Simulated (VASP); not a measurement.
# Which axis? Three views of NiS

NiS (space group P6₃/mmc, No. 194); a = 3.416 Å and c = 5.126 Å. The picture shows the structure after relaxing cell and atoms with vdW-DF in VASP.

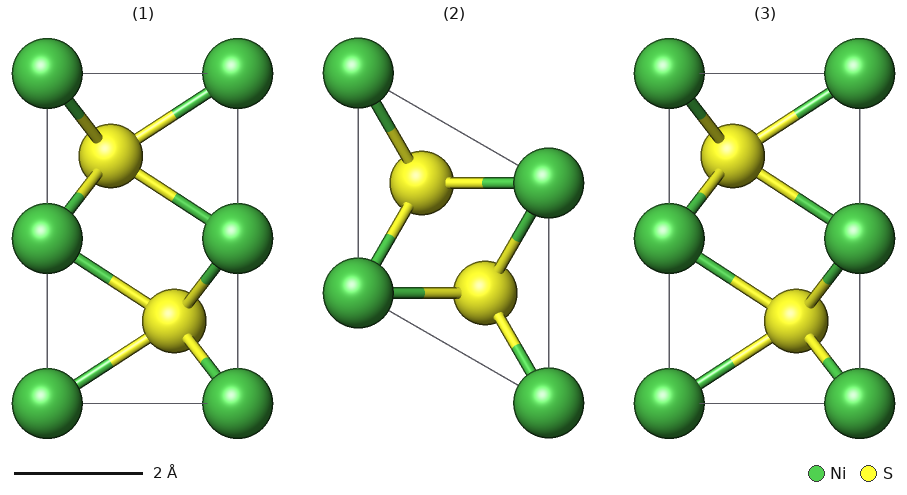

**Which panel looks down c?** Panel (2). Down c the outline of a hexagonal cell is a rhombus with angles of 60° and 120°, 3.42 Å on a side. The other two show rectangles of 2.96 by 5.13 Å, since a and b make an angle of 120° and so one of them is seen foreshortened.

Atoms that lie behind one another merge in such a view: the 14 balls drawn show at 8 places down a, 8 places down b and 6 places down c.

Measured cost: 4.9 min on 4 MPI ranks of AMD EPYC 7R43 (Zen 3), shared host (VASP, cell relaxation, vdW-DF-cx, spin-polarised, NiS, 4 atoms, k-mesh 12×12×8, cutoff 450 eV).
